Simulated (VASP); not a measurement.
# A VASP study of HfS2 (PBE): structure first, properties next, part 3 of 7

Aim: relax HfS2 with PBE, compute its properties on that cell and hold them against experiment. The start is a computed cell from the Materials Project.

VASP 6.6.1; PBE; plane waves and PAW (Hf_pv, S).

So far, gap on the k-mesh (eV): step 2 (full relaxation (PBE)) 1.28; step 3 (second relaxation) 1.28. The relaxed cell has a = 3.647, c = 6.614 Å (conventional setting).

## (5) Band structure (PBE)

The mesh alone shows little of the dispersion and can miss band extrema, so KPOINTS_OPT adds a path through the symmetry points after the self-consistent cycle.

INCAR reads:

```
SYSTEM = HfS2
PREC = Accurate
ENCUT = 400
EDIFF = 1E-06
NELM = 100
ISMEAR = 0
SIGMA = 0.05
LREAL = .FALSE.
ALGO = Normal
GGA = PE
NBANDS = 24
LORBIT = 11
LWAVE = .FALSE.
LCHARG = .FALSE.
KPAR = 2
```

POSCAR reads:

```
HfS2
1.0
    3.6470469358      0.0000000000      0.0000000000
   -1.8235234679      3.1584352952      0.0000000000
    0.0000000000      0.0000000000      6.6137491155
Hf S
1 2
Direct
    0.0000000000      0.0000000000      0.0000000000
    0.6666666700      0.3333333300      0.7819322639
    0.3333333300      0.6666666700      0.2180677361
```

KPOINTS reads:

```
Automatic mesh
0
Gamma
6 6 3
0 0 0
```

KPOINTS_OPT reads:

```
Line mode
16
Line-mode
Reciprocal
  0.00000000   0.00000000   0.00000000 GAMMA
  0.50000000   0.00000000   0.00000000 M

  0.50000000   0.00000000   0.00000000 M
  0.33333333   0.33333333   0.00000000 K

  0.33333333   0.33333333   0.00000000 K
  0.00000000   0.00000000   0.00000000 GAMMA

  0.00000000   0.00000000   0.00000000 GAMMA
  0.00000000   0.00000000   0.50000000 A

  0.00000000   0.00000000   0.50000000 A
  0.50000000   0.00000000   0.50000000 L

  0.50000000   0.00000000   0.50000000 L
  0.33333333   0.33333333   0.50000000 H

  0.33333333   0.33333333   0.50000000 H
  0.00000000   0.00000000   0.50000000 A

  0.50000000   0.00000000   0.50000000 L
  0.50000000   0.00000000   0.00000000 M

  0.33333333   0.33333333   0.00000000 K
  0.33333333   0.33333333   0.50000000 H
```

The projector-augmented-wave data sets are Hf_pv and S (PBE family, release 64).

Started as:

```
mpirun -np 2 vasp_std
```

Log:

```text
[... set-up lines as in an earlier step ...]
 entering main loop
       N       E                     dE             d eps       ncg     rms          rms(c)
DAV:   1     0.786932535707E+02    0.78693E+02   -0.88660E+03   824   0.651E+02
DAV:   2    -0.197459164952E+02   -0.98439E+02   -0.94197E+02  1048   0.175E+02
DAV:   3    -0.247324145592E+02   -0.49865E+01   -0.49649E+01  1056   0.341E+01
DAV:   4    -0.248002415774E+02   -0.67827E-01   -0.67817E-01  1024   0.467E+00
DAV:   5    -0.248016675053E+02   -0.14259E-02   -0.14259E-02  1120   0.643E-01    0.483E+01
DAV:   6    -0.230159172389E+02    0.17858E+01   -0.31349E+00   976   0.757E+00    0.356E+01
DAV:   7    -0.229937097694E+02    0.22207E-01   -0.13761E+00  1000   0.579E+00    0.404E+00
DAV:   8    -0.229207367759E+02    0.72973E-01   -0.28221E-01   968   0.244E+00    0.140E+00
DAV:   9    -0.229166539452E+02    0.40828E-02   -0.28668E-02  1016   0.855E-01    0.758E-01
DAV:  10    -0.229169494050E+02   -0.29546E-03   -0.46637E-03  1024   0.286E-01    0.446E-01
DAV:  11    -0.229170355170E+02   -0.86112E-04   -0.12757E-04  1032   0.628E-02    0.786E-02
DAV:  12    -0.229170513167E+02   -0.15800E-04   -0.31801E-05  1016   0.266E-02    0.179E-02
DAV:  13    -0.229170559523E+02   -0.46356E-05   -0.76837E-06  1064   0.121E-02    0.702E-03
DAV:  14    -0.229170566616E+02   -0.70937E-06   -0.84454E-07   944   0.455E-03
   1 F= -.22917057E+02 E0= -.22917057E+02  d E =-.810758E-20
 Start KPOINTS_OPT (optional k-point list driver)
k-point batch [1-17\144]
       N       E                     dE             ncg
DAV:   1    -0.186295828627E+04   -0.75748E+04      824
DAV:   2    -0.352076484832E+04   -0.16578E+04     1056
DAV:   3    -0.360340020430E+04   -0.82635E+02     1080
DAV:   4    -0.360455078873E+04   -0.11506E+01     1032
DAV:   5    -0.360457569835E+04   -0.24910E-01     1112
DAV:   6    -0.360457643184E+04   -0.73348E-03     1040
DAV:   7    -0.360457645755E+04   -0.25710E-04     1120
DAV:   8    -0.360457645851E+04   -0.96015E-06      760
[...]
k-point batch [137-144\144]
       N       E                     dE             ncg
DAV:   1     0.536212183560E+04   -0.69447E+04      400
DAV:   2     0.462331168775E+04   -0.73881E+03      480
DAV:   3     0.458942514914E+04   -0.33887E+02      520
DAV:   4     0.458897052205E+04   -0.45463E+00      464
DAV:   5     0.458896076535E+04   -0.97567E-02      560
DAV:   6     0.458896052619E+04   -0.23916E-03      464
DAV:   7     0.458896051808E+04   -0.81067E-05      568
DAV:   8     0.458896051783E+04   -0.25130E-06      336
```

Elapsed: 1.8 min, on 2 MPI ranks of AMD EPYC 7R43, shared host; peak memory 0.3 GiB.

OUTCAR, selected parts (step 5):

```text
   k-points           NKPTS =     17   k-points in BZ     NKDIM =     17   number of bands    NBANDS=     24

   NELECT =      22.0000    total number of electrons

 E-fermi :   2.3214

 k-point     1 :       0.0000    0.0000    0.0000
  band No.  band energies     occupation
    ...
      7      -0.5990      2.00000
      8      -0.5990      2.00000
      9       1.6337      2.00000
     10       2.0103      2.00000
     11       2.0103      2.00000
     12       4.0858      0.00000
     13       4.0858      0.00000
     14       4.7227      0.00000
     15       7.3364      0.00000
     16       7.6874      0.00000
    ...

  Total        0.0089794      0.0089794      0.0163359      0.0000000      0.0000000      0.0000000
  in kB        0.1888406      0.1888406      0.3435521      0.0000000      0.0000000      0.0000000
  external PRESSURE =       0.2404111 kB  Pullay stress =       0.0000000 kB

 POSITION                                       TOTAL-FORCE (eV/Angst)
 -----------------------------------------------------------------------------------
      0.00000      0.00000      0.00000        -0.000000      0.000000     -0.000000
      1.82352      1.05281      5.17150         0.000000     -0.000000      0.005233
     -0.00000      2.10562      1.44225        -0.000000      0.000000     -0.005233
 -----------------------------------------------------------------------------------
    total drift:                                0.000000      0.000000     -0.000000

  FREE ENERGIE OF THE ION-ELECTRON SYSTEM (eV)
  ---------------------------------------------------
  free  energy   TOTEN  =       -22.9170566616 eV

  energy  without entropy=      -22.9170566616  energy(sigma->0) =      -22.91705666

[... 8 parts as in an earlier step ...]

[... 8 further parts left out ...]
```

Spin-orbit coupling is off here; with elements this heavy it splits and shifts levels by tenths of an eV or more.

Numbers from this step:

* bands: 24
* Fermi energy: 2.321 eV
* pressure: 0.02404 GPa
* least gap on mesh and path: 1.247 eV
* least direct gap on mesh and path: 2.075 eV
* conduction bottom at k: 0.5, 0, 0.5

Electronic bands along the path, in eV, zero at the valence-band top; v1 is the highest filled band, c1 the lowest empty one:

```csv
point,v4,v3,v2,v1,c1,c2,c3,c4
Γ,-2.61,-0.38,0.00,0.00,2.08,2.08,2.71,5.33
M,-2.36,-2.26,-1.46,-1.09,1.36,4.09,4.12,6.34
K,-3.35,-1.88,-1.88,-1.66,2.73,3.72,3.72,5.78
Γ,-2.61,-0.38,0.00,0.00,2.08,2.08,2.71,5.33
A,-2.60,-1.27,-0.03,-0.03,2.07,2.07,2.94,5.79
L,-2.40,-2.22,-1.06,-1.03,1.25,4.09,4.15,6.03
H,-3.41,-1.82,-1.77,-1.77,2.81,3.54,3.54,6.11
A,-2.60,-1.27,-0.03,-0.03,2.07,2.07,2.94,5.79
jump to L,-2.40,-2.22,-1.06,-1.03,1.25,4.09,4.15,6.03
M,-2.36,-2.26,-1.46,-1.09,1.36,4.09,4.12,6.34
jump to K,-3.35,-1.88,-1.88,-1.66,2.73,3.72,3.72,5.78
H,-3.41,-1.82,-1.77,-1.77,2.81,3.54,3.54,6.11
```

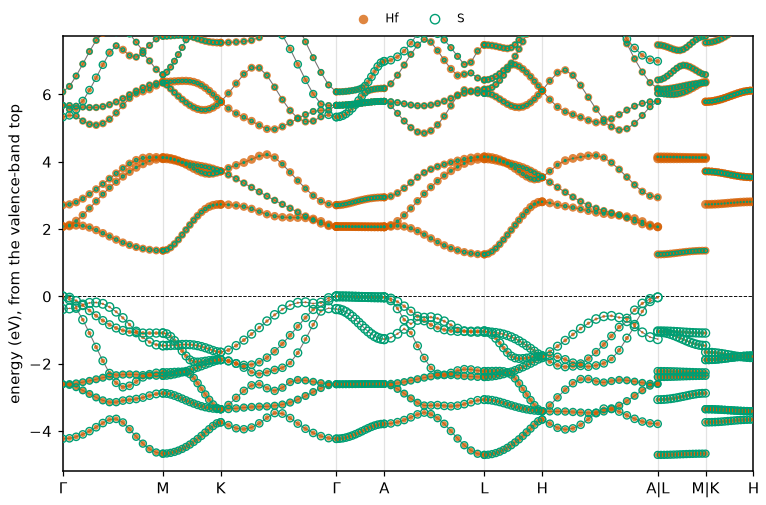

Electronic bands along the path; dots are coloured as in the legend, and their area grows with the weight.

The path lowers the gap by 0.03 eV against the mesh alone, so a band edge lies off the mesh.

## (6) Density of states (PBE)

A density of states needs more k-points than a total energy; ISMEAR = -5 takes tetrahedra, and LORBIT projects the states on the PAW spheres. The mesh is finer than in the run before.

INCAR, as its differences from that of step 5:

```diff
@@ -5,3 +5,3 @@
 NELM = 100
-ISMEAR = 0
+ISMEAR = -5
 SIGMA = 0.05
@@ -15 +15,2 @@
 KPAR = 2
+NEDOS = 2001
```

POSCAR is that of step 5.

KPOINTS reads:

```
Automatic mesh
0
Gamma
9 9 5
0 0 0
```

Started as:

```
mpirun -np 2 vasp_std
```

Log:

```text
[... set-up lines as in an earlier step ...]
 entering main loop
       N       E                     dE             d eps       ncg     rms          rms(c)
DAV:   1     0.829490623179E+02    0.82949E+02   -0.87977E+03  2416   0.649E+02
DAV:   2    -0.193766662058E+02   -0.10233E+03   -0.98310E+02  3056   0.179E+02
DAV:   3    -0.247317813881E+02   -0.53551E+01   -0.53293E+01  3248   0.349E+01
DAV:   4    -0.248025869300E+02   -0.70806E-01   -0.70795E-01  2968   0.474E+00
DAV:   5    -0.248041271088E+02   -0.15402E-02   -0.15402E-02  3368   0.668E-01    0.483E+01
DAV:   6    -0.230241306832E+02    0.17800E+01   -0.31336E+00  2816   0.756E+00    0.356E+01
DAV:   7    -0.230009978539E+02    0.23133E-01   -0.13554E+00  2944   0.574E+00    0.403E+00
DAV:   8    -0.229305445685E+02    0.70453E-01   -0.27751E-01  2832   0.241E+00    0.140E+00
DAV:   9    -0.229262834017E+02    0.42612E-02   -0.26532E-02  3136   0.842E-01    0.747E-01
DAV:  10    -0.229265869199E+02   -0.30352E-03   -0.48824E-03  3024   0.290E-01    0.448E-01
DAV:  11    -0.229266711893E+02   -0.84269E-04   -0.12460E-04  3128   0.627E-02    0.780E-02
DAV:  12    -0.229266874426E+02   -0.16253E-04   -0.32583E-05  2960   0.269E-02    0.175E-02
DAV:  13    -0.229266921214E+02   -0.46788E-05   -0.76790E-06  3144   0.120E-02    0.664E-03
DAV:  14    -0.229266928355E+02   -0.71406E-06   -0.92796E-07  2848   0.473E-03
   1 F= -.22926693E+02 E0= -.22926693E+02  d E =0.000000E+00
```

It took 47 s on 2 MPI ranks; peak memory 0.33 GiB; 93 s of CPU time.

From OUTCAR (step 6):

```text
   k-points           NKPTS =     50   k-points in BZ     NKDIM =     50   number of bands    NBANDS=     24

   NELECT =      22.0000    total number of electrons

 E-fermi :   2.0113

 k-point     1 :       0.0000    0.0000    0.0000
  band No.  band energies     occupation
    ...
      7      -0.6005      2.00000
      8      -0.6005      2.00000
      9       1.6301      2.00000
     10       2.0061      2.00000
     11       2.0061      2.00000
     12       4.0890      0.00000
     13       4.0890      0.00000
     14       4.7262      0.00000
     15       7.3344      0.00000
     16       7.6874      0.00000
    ...

  Total       -0.0445478     -0.0445478      0.0396534      0.0000000     -0.0000000      0.0000000
  in kB       -0.9368624     -0.9368624      0.8339316      0.0000000     -0.0000000      0.0000000
  external PRESSURE =      -0.3465977 kB  Pullay stress =       0.0000000 kB

 POSITION                                       TOTAL-FORCE (eV/Angst)
 -----------------------------------------------------------------------------------
      0.00000      0.00000      0.00000        -0.000000      0.000000      0.000000
      1.82352      1.05281      5.17150         0.000000     -0.000000     -0.002894
     -0.00000      2.10562      1.44225        -0.000000      0.000000      0.002894
 -----------------------------------------------------------------------------------
    total drift:                                0.000000      0.000000     -0.000000

  FREE ENERGIE OF THE ION-ELECTRON SYSTEM (eV)
  ---------------------------------------------------
  free  energy   TOTEN  =       -22.9266928355 eV

  energy  without entropy=      -22.9266928355  energy(sigma->0) =      -22.92669284

[... 6 parts as in an earlier step ...]

[... 10 further parts left out ...]
```

Numbers from this step:

```yaml
irreducible_k_points: 50
free_energy_toten: -22.93 eV
fermi_energy: 2.011 eV
pressure: -0.03466 GPa
conduction_bottom_at_k: 0, 0.4444, 0.4
gap_on_the_k_mesh: 1.276 eV
least_direct_gap_on_the_k_mesh: 2.083 eV
```

The density of states has structure finer than the step of the table below, so its rows give means over 1 eV, whole bins alone (the curve runs from -12.0 to 8.37 eV). Peaks (eV: height): total -11.4: 15.8, -11.3: 12.1, -2.5: 7.61, 4.1: 8.66; S p -2.5: 2.91, -2.4: 2.63, -2.2: 2.93, -2.1: 2.89; Hf d -2.5: 1.71, 2.5: 1.78, 4.1: 6.18, 5.6: 2.04; S s -11.7: 3.83, -11.4: 10.4, -11.3: 7.96.

States under -12.0 eV and over 8.4 eV are left out. Density of states against energy, zero at the valence-band top; means over each step; values in states/eV/cell:

```csv
energy (eV),total,S p,Hf d,S s
-11,2.62,0.00880,0.0649,1.72
-10,0,0,0,0
-9,0,0,0,0
-8,0,0,0,0
-7,0,0,0,0
-6,0,0,0,0
-5,0.131,0.0391,0.0105,0.00153
-4,1.82,0.565,0.148,0.0543
-3,3.00,1.08,0.427,0.0218
-2,3.84,1.55,0.597,0.0357
-1,2.84,1.38,0.142,0.0184
0,0.467,0.257,0.0114,9.2e-4
1,0.123,0.0127,0.0573,0.00106
2,1.73,0.158,0.907,0.00960
3,1.49,0.172,0.841,0.00321
4,2.49,0.170,1.70,0.00427
5,1.25,0.113,0.568,0.0520
6,2.44,0.274,1.05,0.0734
7,1.94,0.188,0.385,0.102
```

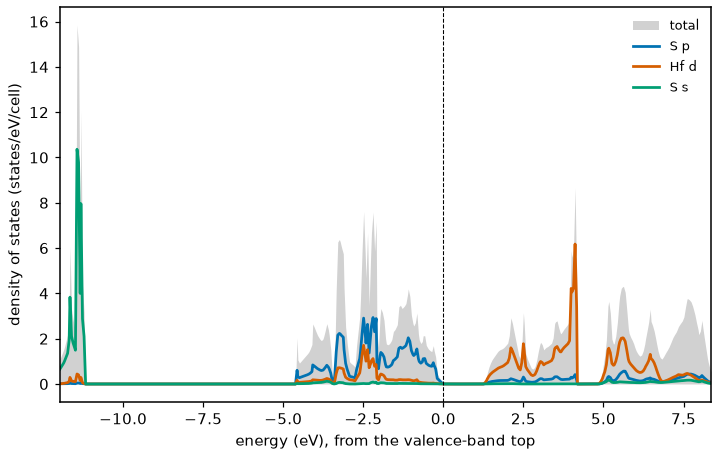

Density of states, plotted against energy.

The gap on this mesh is 1.28 eV. In the top eV of the valence band the largest shares in the PAW spheres are S p 52 %. The rest lies in smaller channels or between the spheres.

[end of part 3 of 7]

[Lines on the potential files, build, host, timing and source positions are cut from VASP's logs without a mark.]

[Logs are printed without paths, hosts, clocks, repeated set-up lines and the standing remarks that a program may print on its own settings, such as how far it seeks lower states.]

[Hosts, paths, dates, database ids (printed as entryN), source tags and the programs' standing remarks are cut or masked in the printed files.]

[A measured line is paired with the nearest computed mode of its activity, which favours agreement.]

[In band tables of VASP the shares of atoms and orbitals are scaled to a sum of 1 inside the atoms' spheres.]
